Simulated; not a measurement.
## SiC (P6_3mc): refractive index against wavelength

The refractive index of SiC (P6_3mc) along x below the direct gap (4.08 eV on the mesh) is read from one computed spectrum, n = √(Re ε). x, y and z are the Cartesian axes of the input cell.

The structure is hexagonal, space group P6_3mc (No. 186). Conventional cell: a = 3.076 Å, b = 3.076 Å, c = 5.048 Å, α = 90.00°, β = 90.00°, γ = 120.00°. Si on site b has 4 C at 1.87 to 1.94 Å as nearest neighbours. Around C on site b lie 4 Si at 1.87 to 1.94 Å.

Method: PBE, independent particles, k-mesh 12×12×6 with interpolation inside its cells, Gaussian parameter 0.1 eV.

Launch of the response step: `dft run input.yaml --threads 4 --pin off --max-ram 8192MiB --backend cpu --events-out ev --progress --plain --runs-dir out`. The run took 21 s, on 4 threads of Arm Neoverse V1, with other jobs on the host.

| wavelength (nm) | photon energy E (eV) | n |
| --- | --- | --- |
| 1310 | 0.946 | 2.6851 |
| 1064 | 1.165 | 2.6953 |
| 850 | 1.459 | 2.7127 |
| 700 | 1.771 | 2.7362 |
| 633 | 1.959 | 2.7530 |
| 532 | 2.331 | 2.7933 |
| 450 | 2.755 | ? |

In the single-oscillator model n² − 1 = E₀E_d/(E₀² − E²), so 1/(n² − 1) = E₀/E_d − E²/(E₀E_d) is linear in E².

Working, on the rows shown:

| x = E² (eV²) | y = 1/(n² − 1) |
| --- | --- |
| 0.895757 | 0.161037 |
| 1.35784 | 0.159626 |
| 2.12762 | 0.157264 |
| 3.13716 | 0.154159 |
| 3.83641 | 0.151999 |
| 5.43137 | 0.147004 |

Means: x̄ = 2.7977, ȳ = 0.15518. Σ(x − x̄)(y − ȳ) = -0.04412, Σ(x − x̄)² = 14.27. Slope = -0.04412 / 14.27 = -0.003092; intercept = ȳ − slope · x̄ = 0.16383. Turned back into n, the line misses the rows shown by at most 0.00028.

Problem. Fill in the last column of the withheld row.

Solution. At x = 7.5912 the line gives y = 0.14036, that is 2.8503. The run gave 2.8525, so the extrapolation is off by 0.0022, 1.3 % of the range in the table.

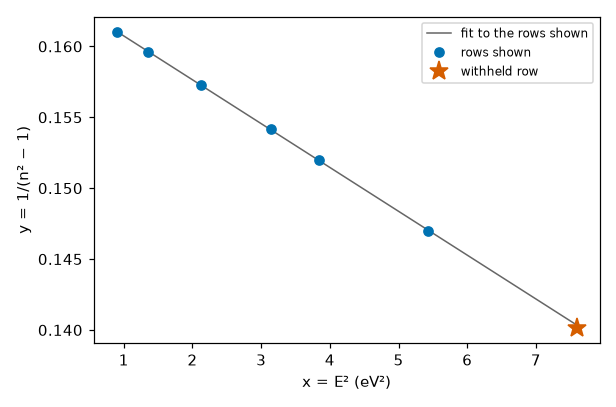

Refitted with all rows, the slope is -0.003121 and the intercept 0.1639. These give E₀ = √(intercept/−slope) = 7.25 eV and E_d = E₀/intercept = 44.2 eV; E₀ is 1.8 times the direct gap. The electronic limit at long wavelengths, without lattice vibrations, is n = √(1 + 1/intercept) = 2.665. Excitons are left out and so are local fields; PBE gaps are as a rule too small.
